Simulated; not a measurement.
# V_O(2) in HfO₂ by PBEsol and r²SCAN

An O vacancy (V_O(2)) in HfO₂ (P2₁/c), in a supercell of 96 atoms, run with PBEsol and with r²SCAN, both on r²SCAN geometries, the first with 1 × 1 × 1 k-points, the second with 2 × 2 × 2 k-points. Chemical potentials are those of the pure elements in each functional. For O this is the O-rich limit, where the defect costs the most; other conditions shift all charge states alike. Each panel has its own valence edge at zero. The table lists the levels that lie inside the gap in both.

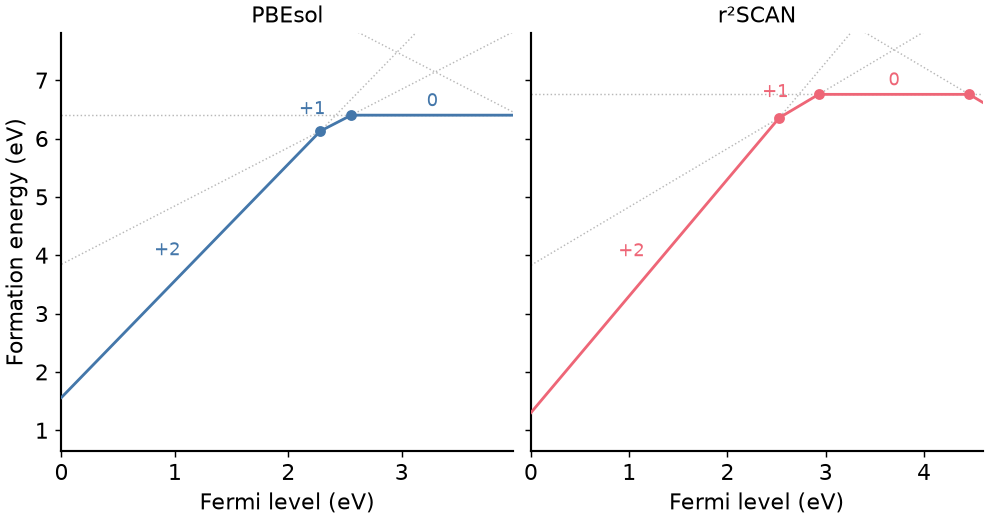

```
level above the valence edge (eV)  PBEsol  r²SCAN
                         ε(+2/+1)    2.28    2.53
                          ε(+1/0)    2.55    2.93
                              gap    3.98    4.60
```

The gap opens from 3.98 eV in PBEsol to 4.60 eV in r²SCAN. Through the gap the lowest state goes +2 → +1 → 0 in PBEsol and +2 → +1 → 0 → −1 in r²SCAN. Of the levels inside both gaps, counted from each one's valence edge, ε(+1/0) moves the most, up by 0.37 eV. Under these conditions the neutral defect costs 6.40 eV in PBEsol and 6.76 eV in r²SCAN. The k-points differ too, so differences of a tenth of an eV needn't come from the functional. Charge states from +2 to −1 were run. Levels within about 0.2 eV of a band edge can't be told from shallow ones in a cell of 96 atoms. Dotted lines continue the other charge states.

Values given without a source come from calculations.

Wall times in the study that this comes from, which may hold more runs than are used here, on shared hosts:

| run | level | formula | atoms | charge | k-mesh | cutoff | hardware | runs | wall time |
| --- | --- | --- | --- | --- | --- | --- | --- | --- | --- |
| cell relaxation | r2SCAN | HfO2 | 12 | 0 | 6×6×6 | 500 eV | 1 × NVIDIA GB200 (shared by up to 2 runs) with 32 threads of Arm Neoverse V2 | 1 | 7.9 s |
| DFPT phonons | PBEsol | HfO2 | 12 | 0 | 5×5×5 | 420 eV | 1 × NVIDIA GB200 (shared by up to 2 runs) with 32 threads of Arm Neoverse V2 | 1 | 22 s |
| SCF | r2SCAN | HfO2 | 12 to 96 | 0 | 1×1×1 to 6×6×6 | 500 eV | 1 × NVIDIA GB200 (shared by up to 2 runs) with 32 threads of Arm Neoverse V2 | 3 | 2.1 to 2.2 s each |
| relaxation of atoms | r2SCAN | HfO2; Hf32O63 | 24 to 96 | 0 to +2 | 1×1×1 to 1×2×2 | 500 eV | 1 × NVIDIA GB200 (shared by up to 2 runs) with 32 threads of Arm Neoverse V2 | 5 | 2.1 to 11 s each |
| relaxation of atoms | r2SCAN, spin-polarised | Hf32O63 | 95 | -1 to +1 | 1×1×1 | 500 eV | 1 × NVIDIA GB200 (shared by up to 2 runs) with 32 threads of Arm Neoverse V2 | 2 | 14 to 22 s each |
| SCF and bands | r2SCAN | HfO2 | 12 | 0 | 6×6×6 | 500 eV | 1 × NVIDIA GB200 (shared by up to 2 runs) with 32 threads of Arm Neoverse V2 | 2 | 6.1 to 7.3 s each |
| SCF and fields at the nuclei, from a saved state | r2SCAN, spin-polarised | Hf32O63 | 95 | -1 to +1 | 2×2×2 | 500 eV | 1 × NVIDIA GB200 (shared by up to 2 runs) with 32 threads of Arm Neoverse V2 | 2 | 16 to 17 s each |
| SCF, from a saved state | r2SCAN | Hf32O63 | 95 | 0 to +2 | 2×2×2 | 500 eV | 1 × NVIDIA GB200 (shared by up to 2 runs) with 32 threads of Arm Neoverse V2 | 5 | 4.9 to 6.8 s each |
| place-levels (post-processing) | r2SCAN | Hf32O63 | 95 | 0 | – | – | 32 threads of Arm Neoverse V2 | 1 | 0.5 s |
| SCF | PBEsol, spin-polarised | Hf32O63 | 95 | -1 to +1 | 1×1×1 | 420 eV | 1 × NVIDIA GB200 (shared by up to 2 runs) with 32 threads of Arm Neoverse V2 | 2 | 3.8 to 4.3 s each |
| SCF | PBEsol | Hf32O63 | 95 | 0 to +2 | 1×1×1 | 420 eV | 1 × NVIDIA GB200 (shared by up to 2 runs) with 32 threads of Arm Neoverse V2 | 2 | 2.8 s each |
| SCF and bands | PBEsol | HfO2 | 12 | 0 | 2×2×2 | 420 eV | 1 × NVIDIA GB200 (shared by up to 2 runs) with 32 threads of Arm Neoverse V2 | 1 | 7.5 s |
| place-levels (post-processing) | PBEsol | Hf32O63 | 95 | 0 | – | – | 32 threads of Arm Neoverse V2 | 1 | 0.26 s |

Each time is that of one step. Some steps read the files of earlier runs, which need not all be listed here.
